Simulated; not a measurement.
## CH$_{7}$GeNO: single-point calculation

System: CH$_{7}$GeNO.
Method: RKS PBE0-D4/def2-TZVPP.

The geometry is the reactant side of a reaction. The reaction was set up to form O2–H5 and to break Ge1–O2 and N3–H5 (atoms counted from 1 in the order of the input); sticks are drawn by distance alone. The geometry comes from this level: PBE0-D4/def2-TZVP.

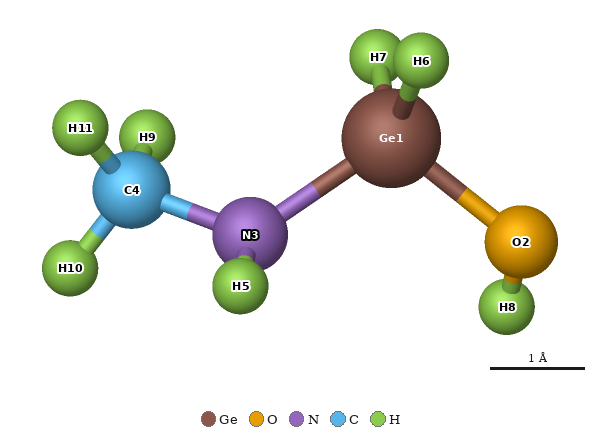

**Figure 1.** The structure (ball-and-stick view, seen on its broad side; atoms are numbered from 1 in the order of the input). Sticks mark near contacts. Bond lengths as drawn: C–H 1.09 to 1.10 Å, C–N 1.45 Å, Ge–H 1.54 Å, Ge–N 1.83 Å, Ge–O 1.78 Å, H–N 1.01 Å and H–O 0.96 Å.

### Input
```yaml
crystal:
  periodic: [false, false, false]
  atoms:
    - {symbol: Ge, position_ang: [0.485247, 0.918095, 0.713245]}
    - {symbol: O, position_ang: [2.165693, 1.380375, 0.360628]}
    - {symbol: N, position_ang: [0.159553, -0.647459, -0.170577]}
    - {symbol: C, position_ang: [-1.171712, -1.003871, -0.617185]}
    - {symbol: H, position_ang: [0.680239, -1.441984, 0.170608]}
    - {symbol: H, position_ang: [0.470911, 0.857339, 2.251161]}
    - {symbol: H, position_ang: [-0.535332, 1.924688, 0.146542]}
    - {symbol: H, position_ang: [2.357387, 1.286231, -0.575931]}
    - {symbol: H, position_ang: [-1.676885, -0.116246, -1.006692]}
    - {symbol: H, position_ang: [-1.120106, -1.727178, -1.436937]}
    - {symbol: H, position_ang: [-1.814896, -1.429788, 0.165039]}
basis:
  gaussian: {orbitals: def2-TZVPP}
hamiltonian: {xc: pbe0, dispersion: d4}
output: {orbitals: {seedname: orbitals}}
```

Run as:
```bash
dft run in.yaml --threads 8 --pin off --events-out ev --progress --plain --max-ram 19148MiB
```

### Log
```
Functional definition: PBE0
  name "PBE0"
  cite "Adamo & Barone, J. Chem. Phys. 110, 6158 (1999) doi:10.1063/1.478522"
  cite "Perdew, Burke & Ernzerhof, Phys. Rev. Lett. 77, 3865 (1996) doi:10.1103/PhysRevLett.77.3865"
  parent pbe
  parameter a = 0.25
  parameter kappa = 0.804
  parameter beta = 0.06672455060314922
  exchange = (1 - a)*pbe_x(kappa = kappa, mu = beta*pi^2/3) + a*exact_x
  correlation = pbe_c(beta = beta)
1300 factors; their error is unknown
mean field evaluation 1: about -61185.4447 eV, gradient 7.8e1 eV
mean field evaluation 2: about -61167.5959 eV, gradient 1.2e2 eV
mean field evaluation 4: about -61196.3010 eV, gradient 5.2e0 eV
mean field evaluation 8: about -61196.6283 eV, gradient 3.9e-1 eV
mean field evaluation 16: about -61196.6285 eV, gradient 3.0e-5 eV
mean field -61196.62851627 eV, -2248.9346174082 hartree, gradient 3.0e-5 eV, S^2 0.000000; 0 other end points of the search recorded, 0 dependent functions left out
reference -61196.62854851 eV, -2248.9346185931 hartree; 30, 30 occupied and 209, 209 virtual orbitals, 1300 factors
Total energy: -61196.78776676 eV, -2248.9404697558 hartree
```

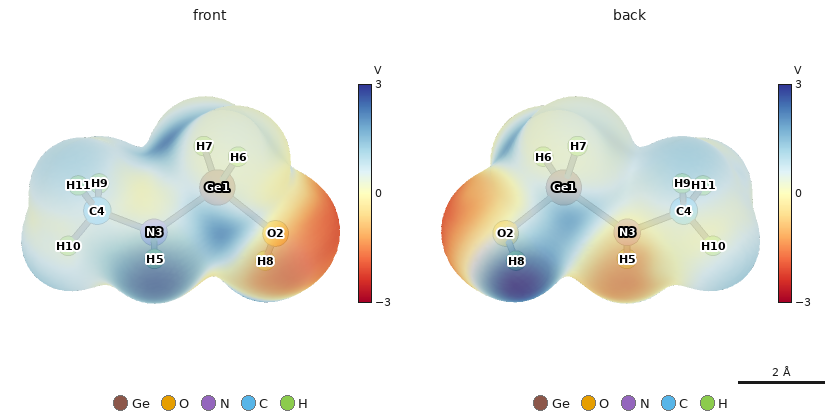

**Figure 2.** The electrostatic potential painted on the density surface at 0.004 e/bohr³, seen face on and from behind; red is negative and blue positive. A positive charge is drawn to the negative regions and a negative charge to the positive ones.

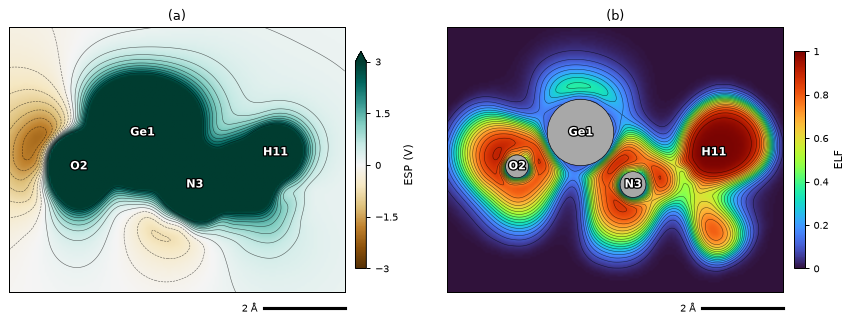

**Figure 3.** (a) molecular electrostatic potential; (b) electron localisation function on the plane of atoms O2, Ge1 and N3. Grey discs, where drawn, cover atomic cores. Ge–O (1.78 Å): the ELF peaks at about 0.85 in the valence shell of O, 0.6 Å from its nucleus, and is about 0.35 at the midpoint. Ge–N (1.83 Å): the ELF peaks at about 0.85 in the valence shell of N, 0.6 Å from its nucleus, and is about 0.45 at the midpoint.

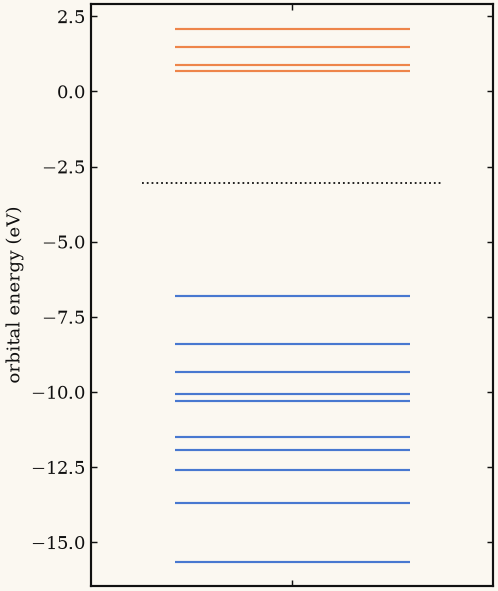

**Figure 4.** Orbital energies near the frontier; the dotted line parts filled from empty levels, and levels within 0.02 eV of each other stand side by side. Highest filled −6.82 eV, lowest empty 0.69 eV, 7.51 eV apart.

### Results in brief

- outcome: converged
- total energy: −61196.7878 eV
- mean-field energy: −61196.6285 eV
- dispersion energy: −0.1592 eV
- SCF solution under orbital rotations: stable
- HOMO: −6.82 eV
- LUMO: 0.69 eV
- hardware: 8 threads of Arm Neoverse V1, 23 GiB of memory available, shared host
- wall time: 1.8 s (CPU time 12 s)
- peak memory: 0.59 GiB
